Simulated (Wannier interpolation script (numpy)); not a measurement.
# Spin Hall conductivity of Hf as the cell is strained

Hafnium (Hf) in the hexagonal space group P6₃/mmc, a = 3.197 Å and c = 5.058 Å. The sum runs over 90 × 90 × 54 k-points of a Wannier model, built from a PBE run with spin–orbit coupling in Quantum ESPRESSO on 5 × 5 × 3 points, with Fermi occupations at 300 K. The component σ^z_xy gives the flow along x of spin along z when the field points along y; the unit is (ħ/e) S/cm, and numbers given in ħ/2e are twice as large. Here x lies along a and z along c. The other runs scale all edges of this cell.

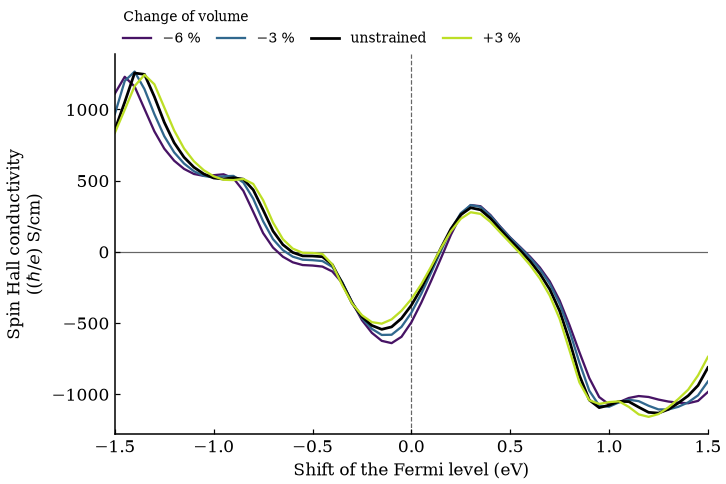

```
change of volume  cell volume (Å³)  spin Hall conductivity σ^z_xy at the Fermi level ((ħ/e) S/cm)
            −6 %             42.07                                                           −494
            −3 %             43.42                                                           −427
      unstrained             44.76                                                           −374
            +3 %             46.10                                                           −332
```

At the Fermi level the spin Hall conductivity σ^z_xy rises steadily from −494 to −332 (ħ/e) S/cm as the cell grows. Each curve has its own Fermi level as zero. The sums over the strained cells run over 85 × 85 × 51 or 90 × 90 × 54 points. Only the intrinsic part is computed, which comes from the bands of the perfect crystal; scattering at impurities adds to it in experiment.

Wall times in the study that this comes from, which may hold more runs than are used here (PBE, spin-orbit, Hf, 2 atoms, cutoff 666.7 eV), on shared hosts:

| program | run | k-mesh | hardware | runs | wall time |
| --- | --- | --- | --- | --- | --- |
| Quantum ESPRESSO's pw.x | SCF | 8×8×4 | 4 MPI ranks of Arm Neoverse V1 | 4 | 30 to 33 s each |
| Quantum ESPRESSO's pw.x | states at fixed density | 5×5×3 | 4 MPI ranks of Arm Neoverse V1 | 4 | 2.1 min each |
| Wannier interpolation script | sums over meshes up to 90×90×54 | 5×5×3 | 4 threads of Arm Neoverse V1 | 3 | 47 to 48 s each |
| Wannier interpolation script | sums over meshes up to 85×85×51 | 5×5×3 | 4 threads of Arm Neoverse V1 | 1 | 39 s |

Each time is that of one step. Some steps read the files of earlier runs, which need not all be listed here.
